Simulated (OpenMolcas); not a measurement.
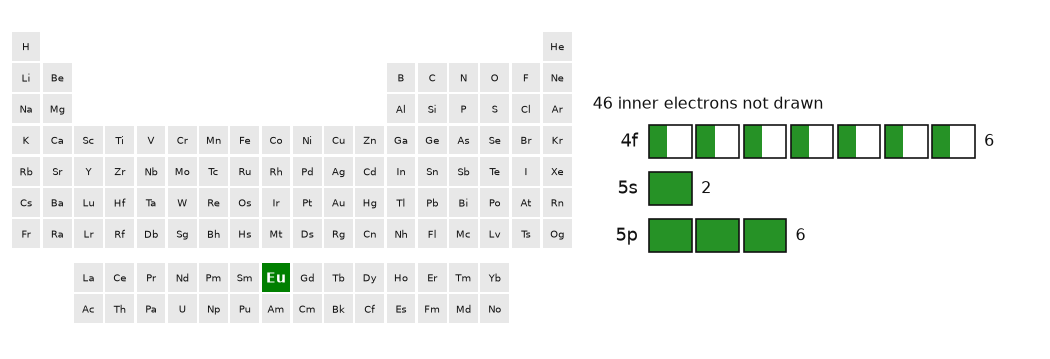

Fig. 1: Left, the place of europium in the periodic table; right, the outer shells of the leading configuration of the lowest level: a box for each of the 2l + 1 orbitals, shaded by the share of the shell that is filled, with the electron count at the right.

## Eu³⁺: multiconfigurational calculation (part 1 of 2)

System: Eu³⁺, among 12 point charges of −1 e at 2.88 Å, cuboctahedron (Oh), whose field is part of the energies.
Method: state-averaged CASSCF, active space 6 electrons in the shell 4f, basis ANO-RCC-VDZP, DKH2 scalar Hamiltonian, spin-orbit coupling by RASSI with atomic mean-field integrals (OpenMolcas).

## Output (extracts)
```
--- SEWARD ---
Basis set label: EU.ANO-RCC...7S6P4D2F1G.

      Electronic valence basis set:
      ------------------
      Associated Effective Charge  63.000000 au
      Associated Actual Charge     63.000000 au
      Nuclear Model: Point charge

      Shell  nPrim  nBasis  Cartesian Spherical Contaminant
         s      25       7        X
         p      22       6        X
         d      15       4                 X
         f      11       2                 X
         g       4       1                 X
                  Relativistic Douglas-Kroll-Hess integrals:
                    - DKH order of Hamiltonian: 2
                    - DKH order of Properties : 0
                  Atomic mean-field integrals
--- RASSCF ---
Wave function specifications:
      -----------------------------

      Number of closed shell electrons          54
      Number of electrons in active shells       6
      Max number of holes in RAS1 space          0
      Max nr of electrons in RAS3 space          0
      Number of inactive orbitals               27
      Number of active orbitals                  7
      Number of secondary orbitals              34
      Spin quantum number                      3.0
      State symmetry                             1
Orbital specifications:
      -----------------------

      Symmetry species                           1   2
                                                ag  au
      Frozen orbitals                            0   0
      Inactive orbitals                         15  12
      Active orbitals                            0   7
      RAS1 orbitals                              0   0
      RAS2 orbitals                              0   7
      RAS3 orbitals                              0   0
      Secondary orbitals                        21  13
      Deleted orbitals                           0   0
      Number of basis functions                 36  32
      Number of CSFs                             7
      Number of root(s) required                 7
      Iter CI   SX   CI       RASSCF       Energy    max ROT     max BLB   max BLB  Level Ln srch  Step   QN
          iter iter root      energy       change     param      element    value   shift minimum  type update
 Nr of preliminary CI iterations:   1
      Total energies have been shifted. Add               -10000.00 au
        1   1    7    0  -839.98201346    0.00E+00  -9.37E-02   10  23 2 -2.95E-01*  0.00   0.00    SX    NO
        2   1    8    0  -840.08959528   -1.08E-01* -7.39E-02   12  25 1 -1.49E-01*  0.22   0.00    SX    NO
        3   1    7    0  -840.11748286   -2.79E-02* -5.35E-02    9  25 2  1.05E-01*  0.00   0.00    SX    NO
        4   1    7    0  -840.12601734   -8.53E-03* -4.33E-02   12  25 2  7.92E-02*  0.14   0.00    SX    NO
        5   1    7    0  -840.13259851   -6.58E-03* -1.70E-02    9  25 2  6.23E-02*  0.00   0.57    LS   YES
        6   1    7    0  -840.14228771   -9.69E-03* -1.85E-03    9  25 2  7.04E-03*  0.04   1.10    QN   YES
        7   1    6    0  -840.14237467   -8.70E-05*  4.78E-04   16  22 2 -1.72E-04*  0.04   1.00    QN   YES
        8   1    5    0  -840.14237468   -1.50E-08* -4.75E-04   16  22 2  1.69E-04*  0.04   0.51    SX   YES
        9   1    5    0  -840.14237468    3.64E-12  -3.34E-04   16  22 2 -1.70E-04*  0.04   0.50    SX   YES
       10   1    4    0  -840.14237480   -1.20E-07* -9.57E-05   16  22 2  6.83E-05   0.04   0.71    QN   YES
       11   1    2    0  -840.14237483   -2.30E-08*  3.86E-08   12  25 2  1.29E-07   0.04   1.00    QN   YES
       12   1    1    0  -840.14237483   -1.82E-12  -1.70E-08   10  20 2  1.68E-08   0.04   1.00    QN   YES
      Convergence after 12 iterations
       13   1    1    0  -840.14237483    1.82E-11  -1.70E-08   16  25 2  2.26E-08   0.04   1.00    QN   YES
      Natural orbitals and occupation numbers for root  1
      sym 2:   1.000000   1.000000   1.000000   1.000000   1.000000   0.000000   1.000000
      Natural orbitals and occupation numbers for root  2
      sym 2:   1.000000   1.000000   1.000000   1.000000   0.000000   1.000000   1.000000
      Natural orbitals and occupation numbers for root  3
      sym 2:   0.000000   1.000000   1.000000   1.000000   1.000000   1.000000   1.000000
::    RASSCF root number  1 Total energy: -10840.14252209
::    RASSCF root number  2 Total energy: -10840.14252209
::    RASSCF root number  3 Total energy: -10840.14252209
::    RASSCF root number  4 Total energy: -10840.14247800
::    RASSCF root number  5 Total energy: -10840.14219317
::    RASSCF root number  6 Total energy: -10840.14219317
::    RASSCF root number  7 Total energy: -10840.14219317
--- RASSCF ---
Wave function specifications:
      -----------------------------

      Number of closed shell electrons          54
      Number of electrons in active shells       6
      Max number of holes in RAS1 space          0
      Max nr of electrons in RAS3 space          0
      Number of inactive orbitals               27
      Number of active orbitals                  7
      Number of secondary orbitals              34
      Spin quantum number                      2.0
      State symmetry                             1
Orbital specifications:
      -----------------------

      Symmetry species                           1   2
                                                ag  au
      Frozen orbitals                            0   0
      Inactive orbitals                         15  12
      Active orbitals                            0   7
      RAS1 orbitals                              0   0
      RAS2 orbitals                              0   7
      RAS3 orbitals                              0   0
      Secondary orbitals                        21  13
      Deleted orbitals                           0   0
      Number of basis functions                 36  32
      Number of CSFs                           140
      Number of root(s) required               140
      Iter CI   SX   CI       RASSCF       Energy    max ROT     max BLB   max BLB  Level Ln srch  Step   QN
          iter iter root      energy       change     param      element    value   shift minimum  type update
 Nr of preliminary CI iterations:   1
        1   1    0    0-10839.91904127    0.00E+00   0.00E+00   16  29 2 -1.73E-02*  0.00   0.00    SX    NO
      Natural orbitals and occupation numbers for root  1
      sym 2:   0.788859   0.821587   0.943758   0.943200   0.862017   0.845291   0.795288
      Natural orbitals and occupation numbers for root  2
      sym 2:   0.936994   0.821587   0.782664   0.787472   0.876312   0.857729   0.937241
      Natural orbitals and occupation numbers for root  3
      sym 2:   0.911289   0.883413   0.778076   0.926115   0.905040   0.816363   0.779706
::    RASSCF root number  1 Total energy: -10840.03178720
::    RASSCF root number  2 Total energy: -10840.03178720
::    RASSCF root number  3 Total energy: -10840.03173887
::    RASSCF root number  4 Total energy: -10840.03173887
::    RASSCF root number  5 Total energy: -10840.03173887
::    RASSCF root number  6 Total energy: -10840.01601082
::    RASSCF root number  7 Total energy: -10840.01598583
::    RASSCF root number  8 Total energy: -10840.01598583
::    RASSCF root number  9 Total energy: -10840.01598583
::    RASSCF root number 10 Total energy: -10840.01596740
::    RASSCF root number 11 Total energy: -10840.01596740
::    RASSCF root number 12 Total energy: -10840.01588868
::    RASSCF root number 13 Total energy: -10840.01588868
::    RASSCF root number 14 Total energy: -10840.01588868
::    RASSCF root number 15 Total energy: -10840.01572615
::    RASSCF root number 16 Total energy: -10840.01572615
::    RASSCF root number 17 Total energy: -10840.01572615
::    RASSCF root number 18 Total energy: -10840.01569332
::    RASSCF root number 19 Total energy: -10840.01569332
::    RASSCF root number 20 Total energy: -10840.01567384
::    RASSCF root number 21 Total energy: -10840.01567384
::    RASSCF root number 22 Total energy: -10840.01567384
::    RASSCF root number 23 Total energy: -10840.01011615
::    RASSCF root number 24 Total energy: -10840.01011615
::    RASSCF root number 25 Total energy: -10840.01011615
::    RASSCF root number 26 Total energy: -10840.00999705
::    RASSCF root number 27 Total energy: -10840.00999202
::    RASSCF root number 28 Total energy: -10840.00999202
::    RASSCF root number 29 Total energy: -10840.00999202
::    RASSCF root number 30 Total energy: -10840.00998732
--- RASSCF ---
Wave function specifications:
      -----------------------------

      Number of closed shell electrons          54
      Number of electrons in active shells       6
      Max number of holes in RAS1 space          0
      Max nr of electrons in RAS3 space          0
      Number of inactive orbitals               27
      Number of active orbitals                  7
      Number of secondary orbitals              34
      Spin quantum number                      1.0
      State symmetry                             1
Orbital specifications:
      -----------------------

      Symmetry species                           1   2
                                                ag  au
      Frozen orbitals                            0   0
      Inactive orbitals                         15  12
      Active orbitals                            0   7
      RAS1 orbitals                              0   0
      RAS2 orbitals                              0   7
      RAS3 orbitals                              0   0
      Secondary orbitals                        21  13
      Deleted orbitals                           0   0
      Number of basis functions                 36  32
      Number of CSFs                           588
      Number of root(s) required               162
      Iter CI   SX   CI       RASSCF       Energy    max ROT     max BLB   max BLB  Level Ln srch  Step   QN
          iter iter root      energy       change     param      element    value   shift minimum  type update
 Nr of preliminary CI iterations:   1
        1   1    0    0-10839.91147210    0.00E+00   0.00E+00   16  29 2 -1.86E-02*  0.00   0.00    SX    NO
      Natural orbitals and occupation numbers for root  1
      sym 2:   0.844369   0.868965   0.866745   0.865605   0.848944   0.846025   0.859347
      Natural orbitals and occupation numbers for root  2
      sym 2:   0.845903   0.869076   0.859417   0.865434   0.844284   0.849197   0.866689
      Natural orbitals and occupation numbers for root  3
      sym 2:   0.845248   0.868307   0.867033   0.859040   0.848005   0.845928   0.866439
::    RASSCF root number  1 Total energy: -10839.93833505
::    RASSCF root number  2 Total energy: -10839.93833505
::    RASSCF root number  3 Total energy: -10839.93833505
::    RASSCF root number  4 Total energy: -10839.93296961
::    RASSCF root number  5 Total energy: -10839.93296961
::    RASSCF root number  6 Total energy: -10839.93296961
::    RASSCF root number  7 Total energy: -10839.93296907
::    RASSCF root number  8 Total energy: -10839.93296907
::    RASSCF root number  9 Total energy: -10839.93296907
::    RASSCF root number 10 Total energy: -10839.93296336
::    RASSCF root number 11 Total energy: -10839.93296336
::    RASSCF root number 12 Total energy: -10839.93287316
::    RASSCF root number 13 Total energy: -10839.93287316
::    RASSCF root number 14 Total energy: -10839.93287316
::    RASSCF root number 15 Total energy: -10839.93282085
::    RASSCF root number 16 Total energy: -10839.93282085
::    RASSCF root number 17 Total energy: -10839.93282085
::    RASSCF root number 18 Total energy: -10839.93279378
::    RASSCF root number 19 Total energy: -10839.93279378
::    RASSCF root number 20 Total energy: -10839.93277790
::    RASSCF root number 21 Total energy: -10839.93277790
::    RASSCF root number 22 Total energy: -10839.93277790
::    RASSCF root number 23 Total energy: -10839.93277221
::    RASSCF root number 24 Total energy: -10839.93277221
::    RASSCF root number 25 Total energy: -10839.93277221
::    RASSCF root number 26 Total energy: -10839.93275930
::    RASSCF root number 27 Total energy: -10839.92862185
::    RASSCF root number 28 Total energy: -10839.92862185
::    RASSCF root number 29 Total energy: -10839.92862185
::    RASSCF root number 30 Total energy: -10839.92861462
```

(Continued in part 2.) Outcome of the run: converged.

Time and hardware: the OpenMolcas run behind this needed 69 s of wall time on one thread (processor not recorded).
